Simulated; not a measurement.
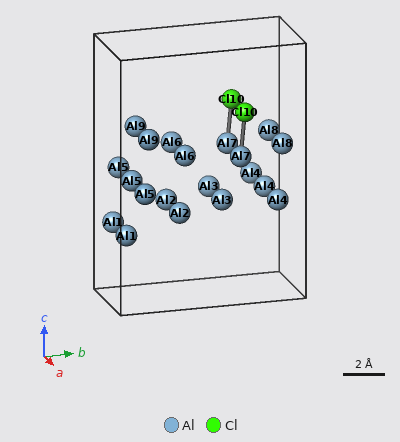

*The input geometry (ball-and-stick view of the 2 × 1 repeat of the cell, with the vacuum cut short, seen slightly off an axis; atoms are numbered from 1 in the order of the input). An atom can appear more than once, as a periodic image.*

Run report: Al$_{9}$Cl, geometry relaxation (part 1 of 2)

- system: Al$_{9}$Cl (slab, 10 atoms in the cell)
- method: DFT PBE, scalar-relativistic, plane waves, PAW, PAW set soft_1, no spin polarisation

The structure derives from a Materials Project entry. The input holds or restrains some coordinates. Forces given for the steps count only the free coordinates. Figures and captions count atoms from 1; the log counts them from 0 in places.

Output:
```
Engine: dft, aarch64-unknown-linux-gnu
Pseudopotentials: kind: paw
Pseudopotential: Al, paw, valence charge 3, recommended cutoff 420 eV (normal), [file]
Pseudopotential: Cl, paw, valence charge 7, recommended cutoff 420 eV (normal), [file]
Functional definition: PBE
  parameter kappa = 0.804
  parameter beta = 0.06672455060314922
  exchange = pbe_x(kappa = kappa, mu = beta*pi^2/3)
  correlation = pbe_c(beta = beta)
Crystal: 10 atoms, lattice volume = 561.711 Å³
Basis set: ecut = 420 eV, 10991 PW (Γ), exchange–correlation on 40×144×288 points (8 copies of the dense FFT grid, shifted against one another)
Bands: 27, of which v1, the nominal top of the filled ones, is band 17 counted from 1 (16 counted from 0)
Symmetry: 1 space group operations
Space group: P1 (ITA 1), of the structure as read, at distance tolerance 8.3e-5 Å
k-points: 14 of 27 (time reversal used)
Non-local potential: Al, projectors of the file, l = 0: 2, l = 1: 2, l = 2: 1
Non-local potential: Cl, projectors of the file, l = 0: 2, l = 1: 2, l = 2: 1
PAW form: soft (Blöchl's): semilocal exchange-correlation on the pseudo side does not see the compensation charge
PAW one-centre angular grid: Al, 110 points (default); XC on 64 Gauss nodes
PAW one-centre angular grid: Cl, 110 points (default); XC on 64 Gauss nodes
Initial density: superposition of atomic densities (neutral atoms: chi_scale 0, normalization atom)
Initial wavefunctions: pseudopotential atomic-orbital guess
Functional: x = pbe(κ = 0.804, μ = 0.2195149727645171), c = pbe(β = 0.06672455060314922)
SCF iter   1: F=—  HF=-5916.462402 eV  |F-HF|=—  |Δ(HF+E_count)|=         —  Δρ=1.61e-2  dr2=6.02e0  ethr=3.10e-3  p=0.000 e·Å  D=1.15e-7 V/Å  ΔV_dip=-0.00 eV  dr2_dipole=2.85e-1  V_vac-E_F(+/−)=6.26/6.26 eV  ⟨swp⟩=8.8  Hψ=2537  notcnv=0  defer=1
efield: sawtooth ramp at fractional position 0.8226 (placed from the atoms, in the widest stretch of the axis that holds none; the zero of the levels goes with the place), width 0.0400; the density the first Hamiltonian is built on has a dipole p = 0.000 e·Å; the dipole correction subtracts the counter field D = 1.15e-7 V/Å, which shifts the + side's vacuum level by -0.00 eV against the − side's; the planar-averaged density in the ramp window peaks in size at 1.9e-7 e/Å³
preconditioner: auto → LDOS  [metal: Δε(μ)=0.044 eV  Ē_g=6.246 eV  σ=0.100 eV  W_gap=0.24  n_scr=46 (ndim 8)  ℏωp=8.9 eV  f_vac=0.531  D(μ)=5.73/eV (n_scr^D=28)  β→1.0]
SCF iter   2: F=—  HF=-5915.119978 eV  |F-HF|=—  |Δ(HF+E_count)|=    1.34e0  Δρ=7.08e-3  dr2=5.84e-1  ethr=3.10e-3  p=-0.023 e·Å  D=-7.28e-3 V/Å  ΔV_dip=0.15 eV  dr2_dipole=1.05e-1  V_vac-E_F(+/−)=4.71/4.57 eV  ⟨swp⟩=3.0  Hψ=898  notcnv=0  defer=50
SCF iter   3: F=—  HF=-5915.130955 eV  |F-HF|=—  |Δ(HF+E_count)|=   1.10e-2  Δρ=2.46e-3  dr2=1.07e-1  ethr=1.72e-3  p=-0.124 e·Å  D=-4.00e-2 V/Å  ΔV_dip=0.81 eV  dr2_dipole=1.47e-4  V_vac-E_F(+/−)=5.30/4.49 eV  ⟨swp⟩=2.1  Hψ=660  notcnv=0  defer=52
SCF iter   4: F=—  HF=-5915.113954 eV  |F-HF|=—  |Δ(HF+E_count)|=   1.70e-2  Δρ=8.98e-4  dr2=1.96e-2  ethr=3.15e-4  p=-0.120 e·Å  D=-3.87e-2 V/Å  ΔV_dip=0.79 eV  dr2_dipole=9.13e-7  V_vac-E_F(+/−)=5.12/4.34 eV  ⟨swp⟩=2.1  Hψ=550  notcnv=0  defer=52
SCF iter   5: F=—  HF=-5915.111036 eV  |F-HF|=—  |Δ(HF+E_count)|=   2.92e-3  Δρ=5.14e-4  dr2=7.69e-3  ethr=5.78e-5  p=-0.128 e·Å  D=-4.12e-2 V/Å  ΔV_dip=0.84 eV  dr2_dipole=7.95e-4  V_vac-E_F(+/−)=5.11/4.27 eV  ⟨swp⟩=2.2  Hψ=554  notcnv=0  defer=52
SCF iter   6: F=—  HF=-5915.110824 eV  |F-HF|=—  |Δ(HF+E_count)|=   2.12e-4  Δρ=1.46e-4  dr2=7.93e-4  ethr=2.26e-5  p=-0.129 e·Å  D=-4.15e-2 V/Å  ΔV_dip=0.84 eV  dr2_dipole=4.94e-5  V_vac-E_F(+/−)=5.10/4.26 eV  ⟨swp⟩=1.1  Hψ=383  notcnv=0  defer=52
SCF iter   7: F=—  HF=-5915.110833 eV  |F-HF|=—  |Δ(HF+E_count)|=   9.15e-6  Δρ=2.82e-5  dr2=1.87e-5  ethr=2.33e-6  p=-0.130 e·Å  D=-4.18e-2 V/Å  ΔV_dip=0.85 eV  dr2_dipole=3.80e-6  V_vac-E_F(+/−)=5.09/4.24 eV  ⟨swp⟩=2.1  Hψ=550  notcnv=0  defer=50
SCF iter   8: F=-5915.110835 eV  HF=-5915.110836 eV  |F-HF|=1.05e-6  |Δ(HF+E_count)|=   2.71e-6  Δρ=9.12e-6  dr2=1.72e-6  ethr=4.60e-8  p=-0.130 e·Å  D=-4.19e-2 V/Å  ΔV_dip=0.85 eV  dr2_dipole=6.54e-8  V_vac-E_F(+/−)=5.09/4.24 eV  ⟨swp⟩=19.5  Hψ=2685  notcnv=0
SCF 1 converged in 8 iterations: F = -5915.110835 eV  dr2 = 1.72e-6
  greatest PAW one-centre occupation: 0.911 electrons in one spin orbital (limit 2), on the Cl atom at site 9 (counted from 0), in its partial waves of l = 0
relax step   1: F+E_penalty+E_count = -5915.11083487 eV  Δ(F+E_penalty+E_count) = +0.000e0 eV  max|allowed force component| = 3.049e-1 eV/Å  Δτ_max = 0.0000 Å  (8 SCF iters, dr2 threshold 1.56e-5 eV, accepted)
Initial density: handed on by an earlier stage of this run
Initial wavefunctions: those handed on with the density
iter 1 solved again at ethr=3.53e-6 eV; its pass at ethr=3.10e-3 eV (dr2=1.20e-3 eV) is discarded
SCF iter   1: F=—  HF=-5915.115921 eV  |F-HF|=—  |Δ(HF+E_count)|=         —  Δρ=4.10e-4  dr2=1.42e-3  ethr=3.53e-6  p=-0.130 e·Å  D=-4.19e-2 V/Å  ΔV_dip=0.85 eV  dr2_dipole=1.80e-6  V_vac-E_F(+/−)=5.09/4.24 eV  ⟨swp⟩=2.4  Hψ=1310  notcnv=0  defer=8
efield: sawtooth ramp at fractional position 0.8226 (handed on by an earlier solve), width 0.0400; the density the first Hamiltonian is built on has a dipole p = -0.130 e·Å; the dipole correction subtracts the counter field D = -4.19e-2 V/Å, which shifts the + side's vacuum level by +0.85 eV against the − side's; the planar-averaged density in the ramp window peaks in size at 3.7e-7 e/Å³
preconditioner: auto → LDOS  [metal: Δε(μ)=0.059 eV  Ē_g=5.969 eV  σ=0.100 eV  W_gap=0.30  n_scr=46 (ndim 8)  ℏωp=8.9 eV  f_vac=0.553  D(μ)=5.61/eV (n_scr^D=28)  β→1.0]
SCF iter   2: F=—  HF=-5915.115928 eV  |F-HF|=—  |Δ(HF+E_count)|=   7.01e-6  Δρ=3.58e-4  dr2=1.50e-3  ethr=3.53e-6  p=-0.124 e·Å  D=-4.01e-2 V/Å  ΔV_dip=0.81 eV  dr2_dipole=6.89e-5  V_vac-E_F(+/−)=5.05/4.24 eV  ⟨swp⟩=3.1  Hψ=695  notcnv=0  defer=8
SCF iter   3: F=—  HF=-5915.115535 eV  |F-HF|=—  |Δ(HF+E_count)|=   3.92e-4  Δρ=4.53e-5  dr2=1.74e-5  ethr=3.53e-6  p=-0.127 e·Å  D=-4.10e-2 V/Å  ΔV_dip=0.83 eV  dr2_dipole=1.61e-7  V_vac-E_F(+/−)=5.07/4.24 eV  ⟨swp⟩=2.3  Hψ=587  notcnv=0  defer=8
SCF iter   4: F=-5915.115532 eV  HF=-5915.115532 eV  |F-HF|=2.86e-7  |Δ(HF+E_count)|=   3.60e-6  Δρ=8.87e-6  dr2=7.94e-7  ethr=1.71e-8  p=-0.127 e·Å  D=-4.10e-2 V/Å  ΔV_dip=0.83 eV  dr2_dipole=4.60e-8  V_vac-E_F(+/−)=5.07/4.24 eV  ⟨swp⟩=13.7  Hψ=2426  notcnv=0
SCF 2 converged in 4 iterations: F = -5915.115532 eV  dr2 = 7.94e-7
relax step   2: F+E_penalty+E_count = -5915.11553153 eV  Δ(F+E_penalty+E_count) = -4.697e-3 eV  max|allowed force component| = 1.913e-1 eV/Å  Δτ_max = 0.0188 Å  (4 SCF iters, dr2 threshold 5.81e-6 eV, accepted)
SCF iter   1: F=—  HF=-5915.119051 eV  |F-HF|=—  |Δ(HF+E_count)|=         —  Δρ=6.15e-4  dr2=4.51e-3  ethr=1.13e-4  p=-0.127 e·Å  D=-4.10e-2 V/Å  ΔV_dip=0.83 eV  dr2_dipole=4.26e-4  V_vac-E_F(+/−)=5.07/4.24 eV  ⟨swp⟩=2.2  Hψ=906  notcnv=0  defer=36
efield: sawtooth ramp at fractional position 0.8226 (handed on by an earlier solve), width 0.0400; the density the first Hamiltonian is built on has a dipole p = -0.127 e·Å; the dipole correction subtracts the counter field D = -4.10e-2 V/Å, which shifts the + side's vacuum level by +0.83 eV against the − side's; the planar-averaged density in the ramp window peaks in size at 4.2e-7 e/Å³
preconditioner: auto → LDOS  [metal: Δε(μ)=0.060 eV  Ē_g=5.983 eV  σ=0.100 eV  W_gap=0.31  n_scr=46 (ndim 8)  ℏωp=8.9 eV  f_vac=0.554  D(μ)=5.58/eV (n_scr^D=28)  β→1.0]
SCF iter   2: F=—  HF=-5915.119077 eV  |F-HF|=—  |Δ(HF+E_count)|=   2.59e-5  Δρ=6.08e-4  dr2=4.23e-3  ethr=1.33e-5  p=-0.117 e·Å  D=-3.78e-2 V/Å  ΔV_dip=0.77 eV  dr2_dipole=4.33e-5  V_vac-E_F(+/−)=5.00/4.24 eV  ⟨swp⟩=3.1  Hψ=839  notcnv=0  defer=38
SCF iter   3: F=—  HF=-5915.117857 eV  |F-HF|=—  |Δ(HF+E_count)|=   1.22e-3  Δρ=6.98e-5  dr2=8.16e-5  ethr=1.24e-5  p=-0.122 e·Å  D=-3.92e-2 V/Å  ΔV_dip=0.80 eV  dr2_dipole=1.67e-5  V_vac-E_F(+/−)=5.03/4.24 eV  ⟨swp⟩=2.1  Hψ=543  notcnv=0  defer=38
SCF iter   4: F=—  HF=-5915.117887 eV  |F-HF|=—  |Δ(HF+E_count)|=   2.92e-5  Δρ=1.14e-5  dr2=4.87e-6  ethr=2.40e-7  p=-0.121 e·Å  D=-3.90e-2 V/Å  ΔV_dip=0.79 eV  dr2_dipole=8.37e-7  V_vac-E_F(+/−)=5.03/4.24 eV  ⟨swp⟩=2.6  Hψ=639  notcnv=0  defer=38
SCF iter   5: F=-5915.117887 eV  HF=-5915.117887 eV  |F-HF|=9.68e-9  |Δ(HF+E_count)|=   3.17e-7  Δρ=4.09e-6  dr2=1.69e-7  ethr=6.73e-9  p=-0.121 e·Å  D=-3.89e-2 V/Å  ΔV_dip=0.79 eV  dr2_dipole=4.06e-9  V_vac-E_F(+/−)=5.03/4.24 eV  ⟨swp⟩=13.5  Hψ=2363  notcnv=0
SCF 3 converged in 5 iterations: F = -5915.117887 eV  dr2 = 1.69e-7
relax step   3: F+E_penalty+E_count = -5915.11788687 eV  Δ(F+E_penalty+E_count) = -2.355e-3 eV  max|allowed force component| = 5.811e-2 eV/Å  Δτ_max = 0.0309 Å  (5 SCF iters, dr2 threshold 2.29e-6 eV, accepted)
SCF iter   1: F=—  HF=-5915.118084 eV  |F-HF|=—  |Δ(HF+E_count)|=         —  Δρ=1.38e-4  dr2=3.28e-4  ethr=5.53e-6  p=-0.121 e·Å  D=-3.89e-2 V/Å  ΔV_dip=0.79 eV  dr2_dipole=5.00e-5  V_vac-E_F(+/−)=5.03/4.24 eV  ⟨swp⟩=2.2  Hψ=759  notcnv=0
efield: sawtooth ramp at fractional position 0.8226 (handed on by an earlier solve), width 0.0400; the density the first Hamiltonian is built on has a dipole p = -0.121 e·Å; the dipole correction subtracts the counter field D = -3.89e-2 V/Å, which shifts the + side's vacuum level by +0.79 eV against the − side's; the planar-averaged density in the ramp window peaks in size at 4.2e-7 e/Å³
preconditioner: auto → LDOS  [metal: Δε(μ)=0.059 eV  Ē_g=5.982 eV  σ=0.100 eV  W_gap=0.31  n_scr=46 (ndim 8)  ℏωp=8.9 eV  f_vac=0.554  D(μ)=5.46/eV (n_scr^D=24)  β→1.0]
SCF iter   2: F=—  HF=-5915.118075 eV  |F-HF|=—  |Δ(HF+E_count)|=   8.46e-6  Δρ=1.33e-4  dr2=2.05e-4  ethr=9.64e-7  p=-0.123 e·Å  D=-3.97e-2 V/Å  ΔV_dip=0.80 eV  dr2_dipole=9.30e-7  V_vac-E_F(+/−)=5.04/4.24 eV  ⟨swp⟩=3.0  Hψ=814  notcnv=0
SCF iter   3: F=—  HF=-5915.118018 eV  |F-HF|=—  |Δ(HF+E_count)|=   5.72e-5  Δρ=1.82e-5  dr2=9.48e-6  ethr=6.02e-7  p=-0.122 e·Å  D=-3.93e-2 V/Å  ΔV_dip=0.80 eV  dr2_dipole=2.29e-6  V_vac-E_F(+/−)=5.04/4.24 eV  ⟨swp⟩=2.4  Hψ=597  notcnv=0
SCF iter   4: F=—  HF=-5915.118057 eV  |F-HF|=—  |Δ(HF+E_count)|=   3.89e-5  Δρ=3.21e-6  dr2=2.84e-7  ethr=2.79e-8  p=-0.122 e·Å  D=-3.94e-2 V/Å  ΔV_dip=0.80 eV  dr2_dipole=4.89e-8  V_vac-E_F(+/−)=5.04/4.24 eV  ⟨swp⟩=2.4  Hψ=567  notcnv=0
SCF iter   5: F=-5915.118057 eV  HF=-5915.118057 eV  |F-HF|=1.50e-8  |Δ(HF+E_count)|=   9.07e-8  Δρ=1.06e-6  dr2=8.81e-9  ethr=2.94e-10  p=-0.122 e·Å  D=-3.94e-2 V/Å  ΔV_dip=0.80 eV  dr2_dipole=9.66e-11  V_vac-E_F(+/−)=5.04/4.24 eV  ⟨swp⟩=11.4  Hψ=2028  notcnv=0
SCF 4 converged in 5 iterations: F = -5915.118057 eV  dr2 = 8.81e-9
relax step   4: F+E_penalty+E_count = -5915.11805708 eV  Δ(F+E_penalty+E_count) = -1.702e-4 eV  max|allowed force component| = 2.998e-3 eV/Å  Δτ_max = 0.0063 Å  (5 SCF iters, accepted)
```

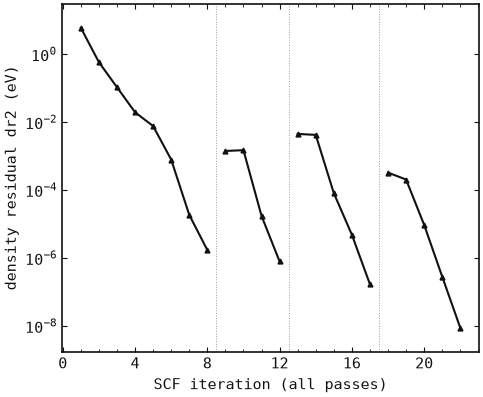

*Convergence of the self-consistent field: density residual dr2 against the SCF iteration. The dotted lines part the SCF passes of the relaxation: geometry steps, rejected trials and re-solves on a re-selected basis.*

The passes take 8, 4, 5 and 5 iterations.

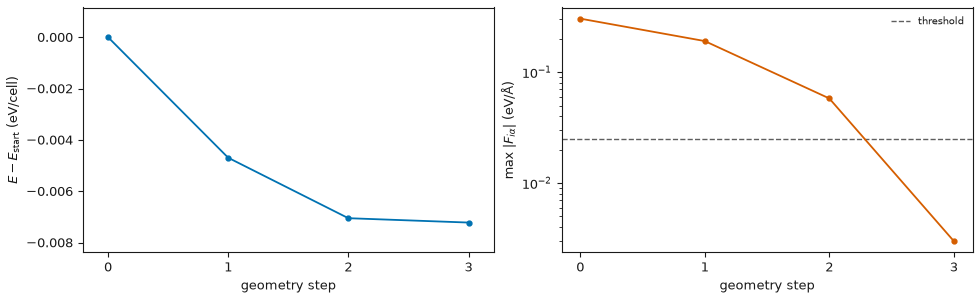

*Progress of the restrained relaxation, step by step (the first geometry is step 0 here and step 1 in the log).*

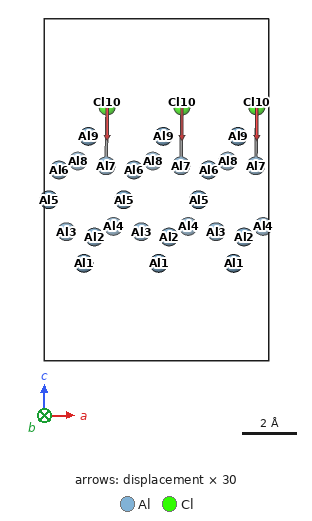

*The starting structure with the displacements as red arrows, magnified 30 times (ball-and-stick view of the 3 × 1 repeat of the cell, with the vacuum cut short, along the b axis).*

The largest move is that of Cl10, 0.043 Å. Al stays in place. The lattice vectors keep their values. Among the contacts that change: Al7–Cl10 2.232 → 2.189 Å. After 3 geometry steps the energy has fallen by 7.2 meV per cell of the calculation. The largest force component goes from 0.3 to 0.003 eV/Å. (Atoms are counted from 1 in the order of the input.)

The PBE relaxation behind this (10 atoms in its input) took 2.7 min of wall time on one thread of Arm Neoverse N1, with a peak memory of 0.61 GiB. Launch command: `dft run input.yaml --threads 1 --pin off --max-ram 3072MiB --backend cpu --events-out ev --progress --plain --runs-dir out`. The host was shared, so the time is rough. The program was a development build.
